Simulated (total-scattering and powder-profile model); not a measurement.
# CaTi₂O₅: the same powder, randomly packed and textured

CaTi₂O₅ (space group Pmmn, No. 59); a = 3.617 Å, b = 11.610 Å and c = 4.898 Å (computed by DFT). The lines were simulated for X-rays of 0.4138 Å, once for crystallites that point in all directions alike and once for a sample with a preferred orientation. Lines that stand closer than their width are drawn as one, and each pattern is scaled to its own strongest.

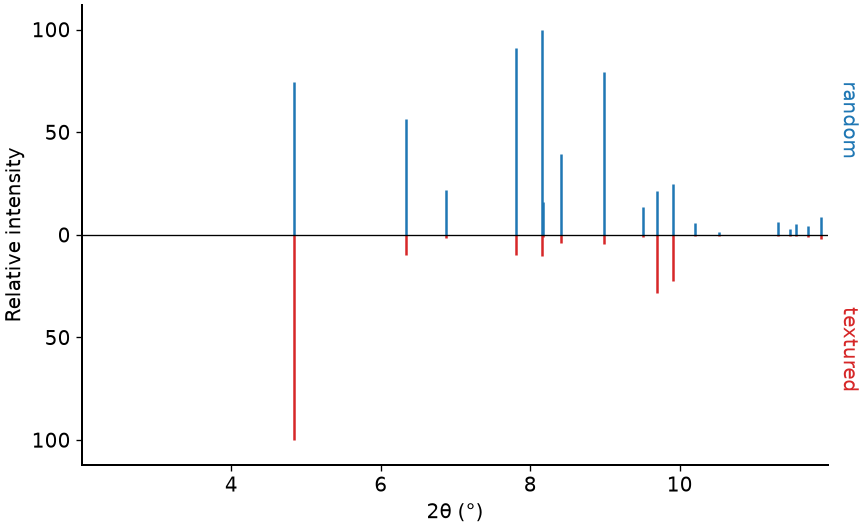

The clearest sign is the peak at 8.2°, (101): 100 % of the strongest in the random powder, 10 % in the textured one. The texture follows the March–Dollase function with parameter 0.5, under 1: crystallites lie mostly with (001) planes parallel to the sample's surface, as plates do, and reflections of planes near to them gain. The run says nothing on whether this crystal structure is the stable one.
